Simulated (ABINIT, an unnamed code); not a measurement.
# LiBH4 (F-43m): Raman and infrared activity, part 2 of 3

Aim: Raman and infrared lines of LiBH4 (F-43m).

ABINIT 10.8.3; DFT LDA, scalar-relativistic, plane waves, PseudoDojo norm-conserving pseudopotentials.

So far. Step 3 (Self-consistent run for the response): The cell stands at -0.24 GPa: the relaxation ran with a smoothed and higher cutoff and on another k mesh. The relaxed cell has a = 5.536 Å (conventional setting).

## (5) Linear response at Γ

The derivative of the wavefunctions by k comes first, since the response to a field is built on it; then the field and the displacements that symmetry doesn't supply are solved at q = 0. By the 2n+1 theorem the first-order wavefunctions also give third derivatives: Raman tensors and the non-linear susceptibility.

It reads the wavefunctions written in step 3.

Contents of dfpt_gamma.abi:

```
ndtset 3

# common to the responses
getwfk_filepath "gso_WFK"
kptopt 2
nqpt 1
qpt 0.0 0.0 0.0
asr 0
chneut 0

# d/dk
rfelfd1 2
rfdir1 1 1 1
iscf1 -3
tolwfr1 1.0d-20

# displacements, field
rfphon2 1
rfatpol2 1 6
rfdir2 1 1 1
rfelfd2 3
getddk2 1
tolvrs2 1.0d-10
prepanl2 1
prtden2 1

# third order
optdriver3 5
getden_filepath3 "gso_DEN"
get1den3 2
get1wf3 2
getddk3 1
d3e_pert1_elfd3 1
d3e_pert1_phon3 1
d3e_pert1_atpol3 1 6
d3e_pert1_dir3 1 1 1
d3e_pert2_elfd3 1
d3e_pert2_dir3 1 1 1
d3e_pert3_elfd3 1
d3e_pert3_dir3 1 1 1
usepead3 1
tolvrs3 1.0d-10

# basis, mesh and filling
ecut 34.0
ngkpt 6 6 6
nshiftk 4
shiftk 
    0.5 0.5 0.5
    0.5 0.0 0.0
    0.0 0.5 0.0
    0.0 0.0 0.5
istwfk *1
occopt 1
nband 5
nstep 100
diemac 9.0
prtebands 0
prtgsr 0

# cell and atoms
acell 3*1.0 Angstrom
rprim 
    -2.767900724 0.0 2.767900724
    0.0 2.767900724 2.767900724
    -2.767900724 2.767900724 0.0
ntypat 3
znucl 3 5 1
natom 6
typat 1 2 3 3 3 3
xred 
    0.0 0.0 0.0
    0.5 0.5 0.5
    0.3731062976 0.3731062976 0.8806811073
    0.8806811073 0.3731062976 0.3731062976
    0.3731062976 0.8806811073 0.3731062976
    0.3731062976 0.3731062976 0.3731062976
pp_dirpath "./pseudo"
pseudos "Li.upf, B.upf, H.upf"
```

Command:

```console
$ OMP_NUM_THREADS=1 mpirun -n 4 abinit dfpt_gamma.abi > dfpt_gamma.log
```

Numbers of over 12 decimals in the logs are rounded to 6 here.

dfpt_gamma.abo, the main output file:

```text
[banners, grids, parts of the stress and lines that vanish by symmetry left out]
- input  file    -> dfpt_gamma.abi
- output file    -> dfpt_gamma.abo
- root for input  files -> dfpt_gammai
[...]
DATASET    1 : space group F-4 3 m (#216); Bravais cF (face-center cubic)
[...]
nfft =       64000          nkpt =         432
[...]
DATASET    2 : space group F-4 3 m (#216); Bravais cF (face-center cubic)
[...]
nfft =       64000          nkpt =         432
[...]
DATASET    3 : space group F-4 3 m (#216); Bravais cF (face-center cubic)
[...]
mpw =        2725          nfft =       64000          nkpt =         432
[...]
== DATASET  1 ==================================================================
[...]
cutoff_energies: {ecut:  34.0, pawecutdg:  -1.0, }
[...]
-  1.00000   1.00000  180309                  znucl, zion, pspdat
[...]
Perturbation : derivative vs k along direction   1
[...]
-ETOT  1  -11.080680738780     -1.108E+01 5.259E-02 0.000E+00
 ETOT  2  -11.093746898206     -1.307E-02 1.517E-04 0.000E+00
 ETOT  3  -11.093773570647     -2.667E-05 2.934E-07 0.000E+00
 ETOT  4  -11.093773649075     -7.843E-08 1.187E-09 0.000E+00
 ETOT  5  -11.093773649330     -2.545E-10 3.352E-12 0.000E+00
[...]
At SCF step    9   max residual=  9.96E-21 < tolwfr=  1.00E-20 =>converged.
[...]
Perturbation : derivative vs k along direction   2
[...]
-ETOT  1  -11.080680738623     -1.108E+01 5.259E-02 0.000E+00
[...]
At SCF step    9   max residual=  9.96E-21 < tolwfr=  1.00E-20 =>converged.
[...]
Perturbation : derivative vs k along direction   3
[...]
-ETOT  1  -11.080680738465     -1.108E+01 5.259E-02 0.000E+00
[...]
At SCF step    9   max residual=  9.96E-21 < tolwfr=  1.00E-20 =>converged.
[...]
1        1       1.5145608589   -0.0000000000
     1        2      -0.7572804294    0.0000000000
     1        3      -0.7572804295    0.0000000000
     2        1      -0.7572804294    0.0000000000
     2        2       1.5145608589    0.0000000000
     2        3       0.7572804295    0.0000000000
     3        1      -0.7572804295    0.0000000000
     3        2       0.7572804295    0.0000000000
     3        3       1.5145608589   -0.0000000000
[...]
== DATASET  2 ==================================================================
[...]
cutoff_energies: {ecut:  34.0, pawecutdg:  -1.0, }
[...]
Perturbation : displacement of atom   1   along direction   1
[...]
-ETOT  1  0.409026     -1.857E+03 2.264E+01 1.304E+02
[...]
At SCF step    9       vres2   =  1.49E-11 < tolvrs=  1.00E-10 =>converged.
[...]
Perturbation : displacement of atom   2   along direction   1
[...]
-ETOT  1   19.692788622444     -3.655E+02 6.153E-01 7.348E+03
[...]
At SCF step    9       vres2   =  4.82E-11 < tolvrs=  1.00E-10 =>converged.
[...]
Perturbation : displacement of atom   3   along direction   1
[...]
-ETOT  1   1.604502     -5.736E+01 1.202E-01 8.097E+02
[...]
At SCF step    9       vres2   =  1.33E-11 < tolvrs=  1.00E-10 =>converged.
[...]
Perturbation : displacement of atom   3   along direction   3
[...]
-ETOT  1   9.373388     -5.933E+01 3.387E-01 3.872E+03
[...]
At SCF step   10       vres2   =  1.03E-11 < tolvrs=  1.00E-10 =>converged.
[...]
Perturbation : homogeneous electric field along direction   1
[...]
-ETOT  1  -53.681405515431     -5.368E+01 6.069E-01 9.439E+03
[...]
At SCF step   10       vres2   =  5.78E-12 < tolvrs=  1.00E-10 =>converged.
[...]
Perturbation : homogeneous electric field along direction   2
[...]
-ETOT  1  -53.681405515163     -5.368E+01 6.069E-01 9.439E+03
[...]
At SCF step   10       vres2   =  5.78E-12 < tolvrs=  1.00E-10 =>converged.
[...]
Perturbation : homogeneous electric field along direction   3
[...]
-ETOT  1  -53.681405514885     -5.368E+01 6.069E-01 9.439E+03
[...]
ETOT  9  -56.023468902627     -1.217E-11 3.242E-14 4.550E-10
 ETOT 10  -56.023468902627      1.350E-13 1.221E-16 5.778E-12
 At SCF step   10       vres2   =  5.78E-12 < tolvrs=  1.00E-10 =>converged.
[...]
Dielectric tensor, in cartesian coordinates,
[...]
1    8   1    8         3.2728956011        -0.0000000000
   1    8   2    8        -0.0000000000        -0.0000000000
   1    8   3    8         0.0000000000        -0.0000000000
   2    8   1    8        -0.0000000000        -0.0000000000
   2    8   2    8         3.2728956011        -0.0000000000
   2    8   3    8        -0.0000000000        -0.0000000000
   3    8   1    8         0.0000000000        -0.0000000000
   3    8   2    8        -0.0000000000        -0.0000000000
   3    8   3    8         3.2728956011        -0.0000000000
  Effective charges, in cartesian coordinates,
[...]
1    1   1    8         1.1817521789         0.0000000000
   2    1   1    8        -0.0000000000         0.0000000000
   3    1   1    8         0.0000000000         0.0000000000
   1    2   1    8        -0.2089592483         0.0000000000
   2    2   1    8        -0.0000000000         0.0000000000
[...]
Effective charges, in cartesian coordinates,
[...]
2    8   1    6         0.0978270519         0.0000000000
   3    8   1    6         0.0978270519         0.0000000000
   1    8   2    6         0.0978270519         0.0000000000
   2    8   2    6        -0.2430633081         0.0000000000
   3    8   2    6        -0.0978270519         0.0000000000
   1    8   3    6         0.0978270519         0.0000000000
   2    8   3    6        -0.0978270519         0.0000000000
   3    8   3    6        -0.2430633081         0.0000000000
  Phonon wavevector (reduced coordinates) :  0.00000  0.00000  0.00000
 Phonon energies in Hartree :
[...]
Phonon frequencies in cm-1    :
- -3.505377E+02 -3.505377E+02 -3.505377E+02 -1.957131E+01 -1.957131E+01
- -1.957131E+01  2.861182E-01  2.861187E-01  2.861200E-01  1.058791E+03
-  1.058791E+03  1.058791E+03  1.222296E+03  1.222296E+03  2.421440E+03
-  2.472852E+03  2.472852E+03  2.472852E+03
  Phonon at Gamma, with non-analyticity in the
[...]
Phonon energies in Hartree :
[...]
Phonon frequencies in cm-1    :
- -3.505377E+02 -3.505377E+02 -3.505377E+02 -1.957131E+01 -1.957131E+01
-  2.860713E-01  2.861182E-01  2.861187E-01  3.187772E+02  1.058791E+03
-  1.058791E+03  1.062694E+03  1.222296E+03  1.222296E+03  2.421440E+03
-  2.472852E+03  2.472852E+03  2.487471E+03
  Phonon at Gamma, with non-analyticity in the
[...]
Phonon energies in Hartree :
[...]
Phonon frequencies in cm-1    :
- -3.505377E+02 -3.505377E+02 -3.505377E+02 -1.957131E+01 -1.957131E+01
-  2.860699E-01  2.861182E-01  2.861200E-01  3.187772E+02  1.058791E+03
-  1.058791E+03  1.062694E+03  1.222296E+03  1.222296E+03  2.421440E+03
-  2.472852E+03  2.472852E+03  2.487471E+03
  Phonon at Gamma, with non-analyticity in the
[...]
Phonon energies in Hartree :
[...]
Phonon frequencies in cm-1    :
- -3.505377E+02 -3.505377E+02 -3.505377E+02 -1.957131E+01 -1.957131E+01
-  2.860694E-01  2.861187E-01  2.861200E-01  3.187772E+02  1.058791E+03
-  1.058791E+03  1.062694E+03  1.222296E+03  1.222296E+03  2.421440E+03
-  2.472852E+03  2.472852E+03  2.487471E+03
[...]
== DATASET  3 ==================================================================
[...]
cutoff_energies: {ecut:  34.0, pawecutdg:  -1.0, }
[...]
j1 : displacement of atom   1 along direction   1
[...]
j1 : displacement of atom   2 along direction   1
[...]
j1 : displacement of atom   3 along direction   1
[...]
j1 : displacement of atom   3 along direction   3
[...]
j1 : displacement of atom   3 along direction   3
[...]
j2 : displacement of atom   1 along direction   1
[...]
j2 : displacement of atom   2 along direction   1
[...]
j2 : displacement of atom   3 along direction   1
[...]
j2 : displacement of atom   3 along direction   3
[...]
j2 : displacement of atom   1 along direction   1
[...]
j2 : displacement of atom   2 along direction   1
[...]
j2 : displacement of atom   3 along direction   1
[...]
j2 : displacement of atom   3 along direction   3
[...]
j2 : displacement of atom   3 along direction   1
[...]
j2 : displacement of atom   3 along direction   3
[...]
j2 : displacement of atom   3 along direction   3
[...]
1          1        0.000000000       -0.000000000       -0.000000000
[...]
1          2       -0.000000000       -0.000000000        0.000145302
[...]
1          3       -0.000000000        0.000145302        0.000000000
[...]
2          1       -0.000000000        0.000000000        0.000000000
[...]
2          2       -0.000000000       -0.000000000       -0.057948357
[...]
2          3       -0.000000000       -0.057948357       -0.000000000
[...]
3          1       -0.039927416        0.017630642       -0.017630642
[...]
3          2        0.024166197       -0.017630642        0.014454724
[...]
3          3       -0.024166197        0.014454724       -0.017630642
[...]
4          1       -0.039927416       -0.017630642        0.017630642
[...]
4          2       -0.024166197       -0.017630642        0.014454724
[...]
4          3        0.024166197        0.014454724       -0.017630642
[...]
5          1        0.039927416        0.017630642        0.017630642
[...]
5          2        0.024166197        0.017630642        0.014454724
[...]
5          3        0.024166197        0.014454724        0.017630642
[...]
6          1        0.039927416       -0.017630642       -0.017630642
[...]
6          2       -0.024166197        0.017630642        0.014454724
[...]
6          3       -0.024166197        0.014454724        0.017630642
[...]
strten2     0.0000000000E+00  0.0000000000E+00  0.0000000000E+00
           strten3     0.0000000000E+00  0.0000000000E+00  0.0000000000E+00
================================================================================
```

Hardware: 4 MPI ranks of Intel Xeon 6975P-C (Granite Rapids), shared host.

Read from the output:

| Quantity | Value |
| --- | --- |
| miss of the charge sum rule | 5.40e-4 e |
| largest acoustic frequency at the zone centre before the sum rule | 0.29 cm⁻¹ |
| highest optical zone-centre mode (no LO-TO term) | 2473 cm⁻¹ |
| lowest optical zone-centre mode | -350.5 cm⁻¹ |
| mean high-frequency dielectric constant | 3.273 |
| largest Born charge in size (third of the trace) | 1.182 e |

Born charge (rows field, columns displacement), before the sum rule (e), principal values of the symmetric part by kind of site:

```csv
atom,atoms with these values,low,middle,high,mean
Li1,1,1.18,1.18,1.18,1.18
B2,1,-0.21,-0.21,-0.21,-0.21
H3,4,-0.44,-0.15,-0.15,-0.24
```

In full for H3:

```
-0.24  0.10 -0.10
 0.10 -0.24  0.10
-0.10  0.10 -0.24
```

High-frequency dielectric tensor:

```
3.27 0.00 0.00
0.00 3.27 0.00
0.00 0.00 3.27
```

The acoustic modes at Γ come out as far as 0.3 cm⁻¹ from zero, where they should vanish, a small numerical error; the Born charges miss their sum rule by 5.4e-4 e, which is good. The lowest optical mode is imaginary, 351i cm⁻¹, an instability at this level and on this k mesh.

## (6) Modes with the sum rule

anaddb reads the merged derivatives, imposes the acoustic sum rule and charge neutrality, and adds the LO-TO term along chosen directions.

Contents of anaddb.abi:

```
ddb_filepath "gamma_DDB"
output_file "anaddb.abo"
outdata_prefix "anaddb"
asr 1
chneut 1
enunit 2
eivec 1
nph1l 1
qph1l 0.0 0.0 0.0 1.0
dieflag 2
nph2l 3
qph2l 
    1.0 0.0 0.0 0.0
    0.0 0.0 1.0 0.0
    1.0 1.0 1.0 0.0
nlflag 1
ramansr 1
alphon 1
prtmbm 1
```

Contents of mrgddb.in:

```
gamma_DDB
merged
3
dfpt_gammao_DS2_DDB
dfpt_gammao_DS3_DDB
gso_DDB
```

Command:

```console
$ mrgddb < mrgddb.in > mrgddb.log
$ OMP_NUM_THREADS=1 anaddb anaddb.abi > anaddb.log
```

anaddb.abo, the main output file:

```text
[banners, grids, parts of the stress and lines that vanish by symmetry left out]
-outvars_anaddb: echo values of input variables ----------------------

 Flags :
[...]
Dielectric Tensor and Effective Charges
[...]
Effective charge tensors after
[...]
1          1        0.000000000       -0.000000000       -0.000000000
[...]
1          2       -0.000000000       -0.000000000        0.000142662
[...]
1          3        0.000000000        0.000142662        0.000000000
[...]
2          1       -0.000000000        0.000000000        0.000000000
[...]
2          2       -0.000000000        0.000000000       -0.057950997
[...]
2          3        0.000000000       -0.057950997       -0.000000000
[...]
3          1       -0.039927416        0.017630642       -0.017630642
[...]
3          2        0.024166197       -0.017630642        0.014452084
[...]
3          3       -0.024166197        0.014452084       -0.017630642
[...]
4          1       -0.039927416       -0.017630642        0.017630642
[...]
4          2       -0.024166197       -0.017630642        0.014452084
[...]
4          3        0.024166197        0.014452084       -0.017630642
[...]
5          1        0.039927416        0.017630642        0.017630642
[...]
5          2        0.024166197        0.017630642        0.014452084
[...]
5          3        0.024166197        0.014452084        0.017630642
[...]
6          1        0.039927416       -0.017630642       -0.017630642
[...]
6          2       -0.024166197        0.017630642        0.014452084
[...]
6          3       -0.024166197        0.014452084        0.017630642
[...]
Phonon wavevector (reduced coordinates) :  0.00000  0.00000  0.00000
 Phonon energies in Hartree :
[...]
Phonon energies in meV     :
- -4.346116E+01 -4.346116E+01 -4.346116E+01 -2.426828E+00 -2.426828E+00
- -2.426828E+00  0.000000E+00  0.000000E+00  0.000000E+00  1.312733E+02
-  1.312733E+02  1.312733E+02  1.515454E+02  1.515454E+02  3.002203E+02
-  3.065946E+02  3.065946E+02  3.065946E+02
 Phonon frequencies in cm-1    :
- -3.505379E+02 -3.505379E+02 -3.505379E+02 -1.957368E+01 -1.957368E+01
- -1.957368E+01  0.000000E+00  0.000000E+00  0.000000E+00  1.058791E+03
-  1.058791E+03  1.058791E+03  1.222296E+03  1.222296E+03  2.421440E+03
-  2.472852E+03  2.472852E+03  2.472852E+03
 Phonon frequencies in Thz     :
- -1.050886E+01 -1.050886E+01 -1.050886E+01 -5.868043E-01 -5.868043E-01
- -5.868043E-01  0.000000E+00  0.000000E+00  0.000000E+00  3.174174E+01
-  3.174174E+01  3.174174E+01  3.664351E+01  3.664351E+01  7.259294E+01
-  7.413424E+01  7.413424E+01  7.413424E+01
 Phonon energies in Kelvin  :
- -5.043458E+02 -5.043458E+02 -5.043458E+02 -2.816216E+01 -2.816216E+01
- -2.816216E+01  0.000000E+00  0.000000E+00  0.000000E+00  1.523363E+03
-  1.523363E+03  1.523363E+03  1.758611E+03  1.758611E+03  3.483912E+03
-  3.557882E+03  3.557882E+03  3.557882E+03
[...]
-  1  0.00000000E+00  0.00000000E+00  0.00000000E+00
-     0.00000000E+00  0.00000000E+00  0.00000000E+00
-  2  0.00000000E+00  0.00000000E+00  0.00000000E+00
-     0.00000000E+00  0.00000000E+00  0.00000000E+00
-  3  1.33276966E-06 -8.24597368E-03 -8.24730645E-03
-     0.00000000E+00  0.00000000E+00  0.00000000E+00
-  4 -1.33276966E-06  8.25036610E-03  8.24903333E-03
-     0.00000000E+00  0.00000000E+00  0.00000000E+00
-  5  3.05964962E-06  8.24597368E-03 -8.24903333E-03
-     0.00000000E+00  0.00000000E+00  0.00000000E+00
-  6 -3.05964961E-06 -8.25036610E-03  8.24730645E-03
-     0.00000000E+00  0.00000000E+00  0.00000000E+00
[...]
-  1  0.00000000E+00  0.00000000E+00  0.00000000E+00
-     0.00000000E+00  0.00000000E+00  0.00000000E+00
-  2  0.00000000E+00  0.00000000E+00  0.00000000E+00
-     0.00000000E+00  0.00000000E+00  0.00000000E+00
-  3  8.25027705E-03  1.24426025E-06 -8.24903279E-03
-     0.00000000E+00  0.00000000E+00  0.00000000E+00
-  4 -8.25027705E-03  2.97001809E-06 -8.24730703E-03
-     0.00000000E+00  0.00000000E+00  0.00000000E+00
-  5 -8.24606277E-03 -1.24426027E-06  8.24730703E-03
[...]
-  6  8.24606277E-03 -2.97001810E-06  8.24903279E-03
[...]
-  1  0.00000000E+00  0.00000000E+00  0.00000000E+00
[...]
-  2  0.00000000E+00  0.00000000E+00  0.00000000E+00
[...]
-  4  6.58958229E-03  6.58904878E-03 -6.05245130E-03
-     0.00000000E+00  0.00000000E+00  0.00000000E+00
-  5 -6.53295674E-03 -6.53349024E-03 -5.99396098E-03
-     0.00000000E+00  0.00000000E+00  0.00000000E+00
-  6  6.55383144E-03 -6.55622972E-03 -6.01670046E-03
-     0.00000000E+00  0.00000000E+00  0.00000000E+00
[...]
-  1  0.00000000E+00 -1.97814986E-05  0.00000000E+00
-     0.00000000E+00  0.00000000E+00  0.00000000E+00
-  2 -5.09805320E-06  2.25893996E-03  6.14538740E-06
-     0.00000000E+00  0.00000000E+00  0.00000000E+00
-  3  6.55700634E-03 -6.02015785E-03  6.55968445E-03
-     0.00000000E+00  0.00000000E+00  0.00000000E+00
[...]
Phonon at Gamma, with non-analyticity in the
[...]
Phonon energies in Hartree :
[...]
Phonon energies in meV     :
- -4.346116E+01 -4.346116E+01 -4.346116E+01 -2.426828E+00 -2.426828E+00
-  0.000000E+00  0.000000E+00  0.000000E+00  3.952562E+01  1.312733E+02
-  1.312733E+02  1.317580E+02  1.515454E+02  1.515454E+02  3.002203E+02
[...]
Phonon frequencies in cm-1    :
- -3.505379E+02 -3.505379E+02 -3.505379E+02 -1.957368E+01 -1.957368E+01
[...]
Phonon frequencies in Thz     :
[...]
Phonon energies in Kelvin  :
[...]
Phonon at Gamma, with non-analyticity in the
[...]
Phonon energies in Hartree :
[...]
Phonon energies in meV     :
[...]
Phonon frequencies in cm-1    :
[...]
Phonon frequencies in Thz     :
[...]
Phonon energies in Kelvin  :
[...]
Phonon at Gamma, with non-analyticity in the
[...]
Phonon energies in Hartree :
[...]
Phonon energies in meV     :
[...]
Phonon frequencies in cm-1    :
[...]
Phonon frequencies in Thz     :
[...]
Phonon energies in Kelvin  :
[...]
-  0.000000E+00  0.000000E+00  0.000000E+00  4.586758E+02  1.523363E+03
-  1.523363E+03  1.528988E+03  1.758611E+03  1.758611E+03  3.483912E+03
[...]
-  5 -4.25300431E-04  3.08029778E-04  1.17270653E-04
[...]
-  6  9.94712376E-03 -1.00643944E-02 -1.02551535E-02
[...]
-        -0.005178790      -0.000000000       0.018781695
-        -0.013602905       0.018781695       0.000000000
[...]
Spherical averages : G0=     0.000000000    G1=     0.000000000    G2=     0.001093131

-
```

This step gave:

- highest mode moved by the LO-TO term: 2487 cm⁻¹

No LO-TO term; unit eigenvectors of the mass-weighted matrix, from anaddb's displacements. The modes at Γ (shares of kinetic energy by element, %) (negative means imaginary):

```csv
mode,frequency (cm⁻¹),symmetry,Li %,B %,H %
1,-350.5,T1,0,0,100
2,-350.5,T1,0,0,100
3,-350.5,T1,0,0,100
4,-19.6,T2,68,24,8
5,-19.6,T2,68,24,8
6,-19.6,T2,68,24,8
7,0.0,acoustic,32,50,19
8,0.0,acoustic,32,50,19
9,0.0,acoustic,32,50,19
10,1058.8,T2,0,16,84
11,1058.8,T2,0,16,84
12,1058.8,T2,0,16,84
13,1222.3,E,0,0,100
14,1222.3,E,0,0,100
15,2421.4,A1,0,0,100
16,2472.9,T2,0,10,90
17,2472.9,T2,0,10,90
18,2472.9,T2,0,10,90
```

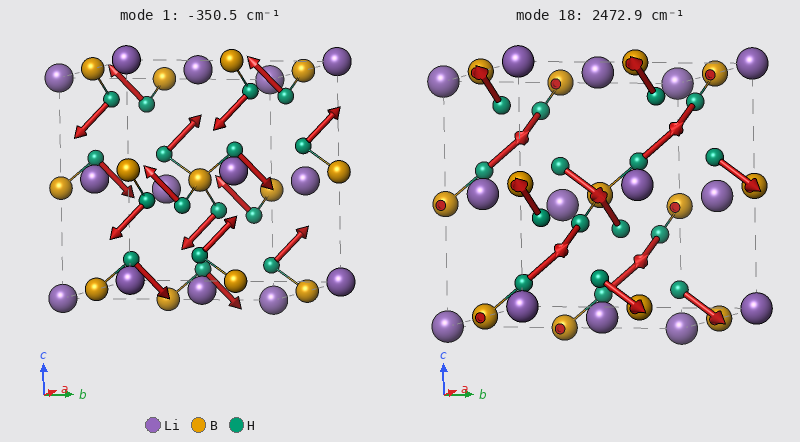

Displacement patterns of modes 1 and 18 at Γ; arrows are exaggerated. Some periodic images of atoms are drawn too.

From anaddb's Raman susceptibilities, degenerate modes summed; imaginary modes left out; transverse modes, the longitudinal lines of polar modes are not listed. Raman lines, with heights relative to the strongest:

```csv
position (cm⁻¹),lines merged,"Raman activity (Å⁴/amu), powder, relative"
1059,3,0.1
1222,2,4.5
2421,1,100
2473,3,49
```

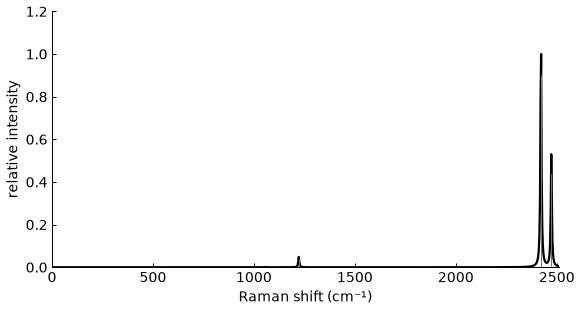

The Raman spectrum, broadened with Lorentzians of width 6 cm⁻¹; bars mark the lines.

Non-linear optical d (pm/V). Tensor:

```csv
field along,xx,yy,zz,yz,xz,xy
x,0,0,0,-0.944,0,0
y,0,0,0,0,-0.944,0
z,0,0,0,0,0,-0.944
```

With imaginary modes the relaxed-ion tensors have no meaning and are not tabulated.

The rule moves no optical mode by more than 0.1 cm⁻¹.

(Continued in part 3 of 3.)

[Host names and launcher messages were left out of these logs when they were recorded.]

[Logs are printed without paths, hosts, clocks, repeated set-up lines and the standing remarks that a program may print on its own settings, such as how far it seeks lower states.]

[Hosts, paths, dates, database ids (printed as entryN), source tags and the programs' standing remarks are cut or masked in the printed files.]
